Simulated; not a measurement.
```xyz
8
Lattice="2.9836 -0.0014 -0.1217 -1.4931 2.5861 0.0000 11.1411 6.4323 18.4827" Properties=species:S:1:pos:R:3 pbc="T T T"
Ta    1.8022    1.0405    0.3941
Ta    2.9702    1.7148    2.7789
Ta    4.1482    2.3950    5.1551
Ta    5.3162    3.0693    7.5399
Ti    6.6995    3.8680    9.8486
Ti    8.3093    4.7974   12.0708
Ti    9.9501    5.7447   14.3457
Ti   11.5599    6.6741   16.5681
```

Computed pressure about −2 GPa in this cell; computed without spin polarisation.

All numbers below come from an electronic-structure code, DFT PBE, scalar-relativistic, plane waves, PAW.

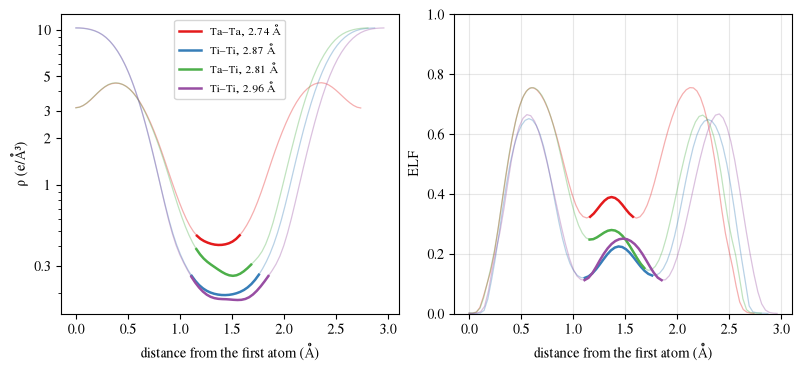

TaTi (interface cell). Valence pseudo-density and ELF along straight lines between neighbouring atoms. Thin, pale parts lie inside the atomic spheres.

The density is the valence pseudo-density of a PAW calculation; it isn't the true density close to the nuclei.

What can be read from the curves?

Answer. Ta–Ta (2.74 Å): ρ is about 0.41 e/Å³ halfway; the ELF is about 0.40 at the midpoint.
Ti–Ti (2.87 Å): the density is about 0.19 e/Å³ at the midpoint; the ELF is about 0.20 at the midpoint; no shared electron pair shows on this line.
Ta–Ti (2.81 Å): ρ is about 0.27 e/Å³ halfway; the ELF is about 0.30 at the midpoint: no shared electron pair shows on this line.
Ti–Ti (2.96 Å): ρ at the midpoint is about 0.18 e/Å³; the ELF is about 0.25 at the midpoint: no shared electron pair shows on this line.

Timing: the PBE cell relaxation behind this (8 atoms in its input) took 27 min (wall time) on one thread of AMD EPYC 7571, with a peak memory of 0.87 GiB. Command: `dft run input.yaml --threads 1 --pin off --max-ram 2560MiB --backend cpu --events-out ev --progress --plain --runs-dir out`. The host was shared, and the program was a development build.
